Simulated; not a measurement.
**Optical response of ZnGeP2**

Wanted: where ZnGeP2 starts to absorb, how strongly, and its refractive index. The cell comes from an older database entry, whose edges can differ from later determinations, mostly by under a per cent.

Program: an electronic-structure code. Level of theory: DFT, PBE, plane-wave PAW, default files, scalar-relativistic, independent-particle optical response without local fields. Results are calculated unless marked as measured.

The database entry behind the starting cell differs from later determinations by our own check (c about 0.5 % long), so it need not match the best structure at ambient conditions.

## (1) The starting structure

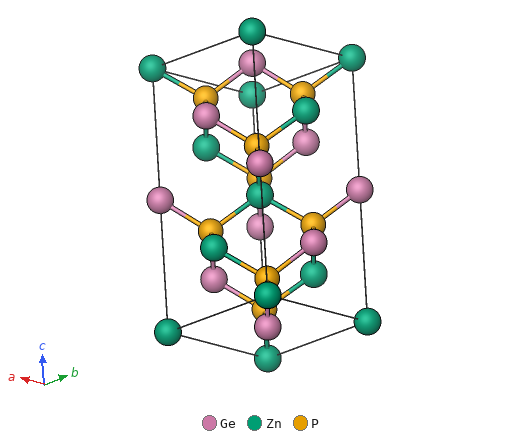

The starting structure, seen from a free direction (germanium pink, zinc teal, phosphorus orange). This picture shows the conventional cell, with its axes. Bonds to atoms that aren't drawn are left out. Some periodic images of atoms are drawn too.

## (2) Ground state and bands

First the ground state: is it a metal or has it a gap?

This step: DFT, PBE, plane-wave PAW, default files, scalar-relativistic, ground state.

The input, input.yaml:

```yaml
crystal:
  lattice:
    - [-2.73, 2.73, 5.38]
    - [2.73, -2.73, 5.38]
    - [2.73, 2.73, -5.38]
  atoms:
    - { symbol: Ge, position: [0.25, 0.75, 0.5] }
    - { symbol: Ge, position: [0.5, 0.5, 0.0] }
    - { symbol: Zn, position: [0.75, 0.25, 0.5] }
    - { symbol: Zn, position: [0.0, 0.0, 0.0] }
    - { symbol: P, position: [0.139, 0.625, 0.014] }
    - { symbol: P, position: [0.875, 0.861, 0.486] }
    - { symbol: P, position: [0.611, 0.125, 0.986] }
    - { symbol: P, position: [0.375, 0.389, 0.514] }
kpoints:
  mp_grid: { grid: [6, 6, 6] }
  band_path:
    path:
      - [[0.0, 0.0, 0.0], [0.5, -0.5, 0.0], [0.5, -0.5, 0.12874511], [0.31437256, -0.31437256, 0.31437256], [0.0, 0.0, 0.0], [0.5, 0.5, -0.5], [0.68562744, 0.31437256, -0.31437256], [0.5, 0.0, 0.0], [0.75, -0.25, -0.25], [0.87125489, 0.12874511, -0.5], [0.5, 0.5, -0.5]]
      - [[0.5, -0.5, 0.0], [0.75, -0.25, -0.25]]
    npoints: 4
scf:
  occupations: { method: fermi_dirac, width: 0.05 }
  n_extra_bands: 12
hamiltonian:
  xc: pbe
  pseudopotentials: { kind: paw }
output:
  forces: true
  stress: true
  populations: true
  write_bands: true
```

Started as:

```sh
> dft run input.yaml --threads 4 --pin off --max-ram 8192MiB --backend cpu --events-out ev --progress --plain --runs-dir out
```

Planned after this: spectrum. Settings of the main run: response mesh 6×6×6, line width 0.1 eV, cutoff 420 eV, fixed occupations.

Before running: what should come out for the gap on the path; least direct gap on the path; absorption onset, first axis; and main peak of Im epsilon, first axis?

Light drives vertical transitions, so the absorption sets in only above the least direct gap, 1.49 eV, apart from the broadening. At this level (PBE, independent particles) ZnGeP2 has a mean ε∞ = 12.2 and n = 3.57 at 1550 nm (E ∥ x); absorption sets in near 1.6 eV, and Im ε peaks at 4.4 eV (E ∥ x). The gap is indirect (1.34 eV), so absorption without phonons can begin only at the direct gap of 1.49 eV.

```
gap on the path                                                                                                                                     : 1.34 eV
least direct gap on the path                                                                                                                        : 1.49 eV
electronic dielectric constant ε∞, mean over x, y and z (by symmetry where fewer were run) (independent particles)                                  : 12.2
absorption onset, first axis (α over 10⁴ cm⁻¹, or the direct gap if that lies higher)                                                               : 1.62 eV
main peak of Im epsilon, first axis                                                                                                                 : 4.43 eV
photocurrent from vertical transitions in a film 500 nm thick on a perfect mirror (two passes), AM1.5G, no front reflection, all carriers collected : 25.4 mA/cm²
```

The absorption coefficient passes 10⁴ cm⁻¹ at 1.62 eV, in the infrared, so it absorbs across the visible. Distinct maxima of Im ε, read by a parabola through the highest points, lie at 2.47 eV (14), 4.43 eV (20) and 5.31 eV (16) for E ∥ x or y. The static values by axis are 12.11 (xy), 12.48 (z). The f-sum over the summed bands holds 32.8 of the cell's 72 electrons outside the frozen cores, 22 of which lie in bands more than 12 eV below the Fermi level, whose transitions come at higher energies. Up to 14 eV the strength has a mean oscillator energy of 4.7 eV, close to the main peak. At 1064 nm the birefringence n(z) − n(x) is +0.072: the crystal is uniaxial positive at this level. Excitons and phonon-assisted transitions are missing, and so are local fields; PBE gaps are as a rule too small, which pulls the onset down and ε∞ up. In the base run ε includes the program's bounded estimate of what the bands above those summed add.

Run times and hardware (PBE, ZnGeP2, 8 atoms, k-mesh 6×6×6, cutoff 420 eV), all on 4 threads of Intel Xeon at 2.50GHz (Skylake/Cascade Lake), shared host:

| run | dense mesh | wall time |
| --- | --- | --- |
| SCF and bands | – | 17 s |
| SCF and optical response | 6×6×6 | 2.2 min |

[Logs are printed without paths, hosts, clocks, repeated set-up lines and the standing remarks that a program may print on its own settings, such as how far it seeks lower states.]

[Hosts, paths, dates, database ids (printed as entryN), source tags and the programs' standing remarks are cut or masked in the printed files.]
